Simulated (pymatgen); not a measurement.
# Li₃In₂P₃O₁₂ in two crystal structures

Li₃In₂P₃O₁₂ is shown here in two structures: trigonal R3̄ with a = 8.510 Å and c = 23.230 Å, and monoclinic P2₁/c with a = 8.547 Å, b = 8.880 Å, c = 14.912 Å and β = 125.0°; both cells were computed by DFT. Both patterns are computed, not measured: kinematic X-ray intensities for Cu Kα₁ radiation (1.5406 Å) from 2° to 20°, with B factors of 0.7 to 1.4 Å² and neutral spherical atoms. Lines under 1 % of the strongest are left out.

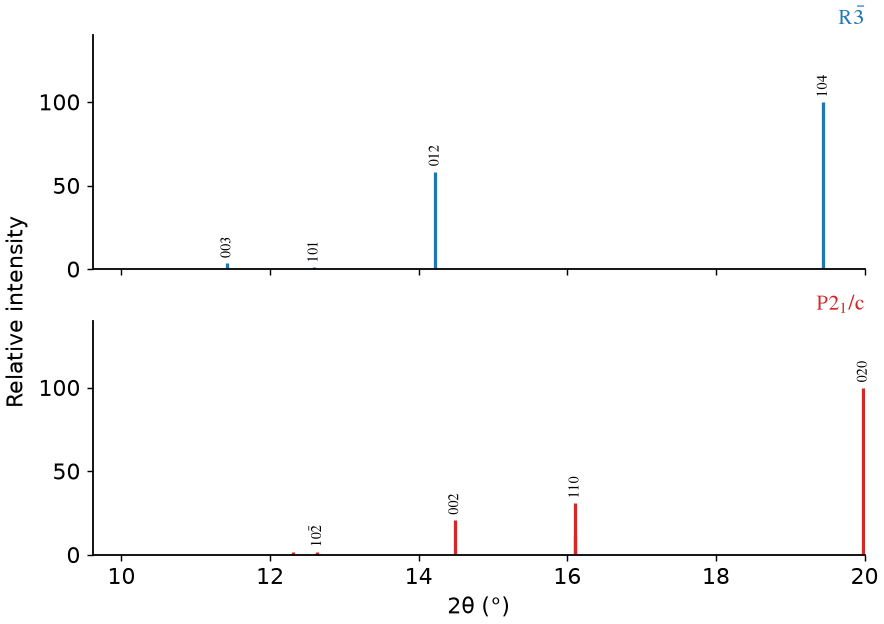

A line at 16.10° (31 %) points to P2₁/c: R3̄ has none within 0.6° of it. The R3̄ form takes 12.1 Å³ an atom, the P2₁/c form 11.6 Å³. The simulation doesn't tell which of the two is stable.

Measured cost of the runs behind these results (pymatgen, X-ray powder pattern, Li3In2P3O12): 2 runs, 1.2 s each, on 1 thread of Arm Neoverse V2, shared host.
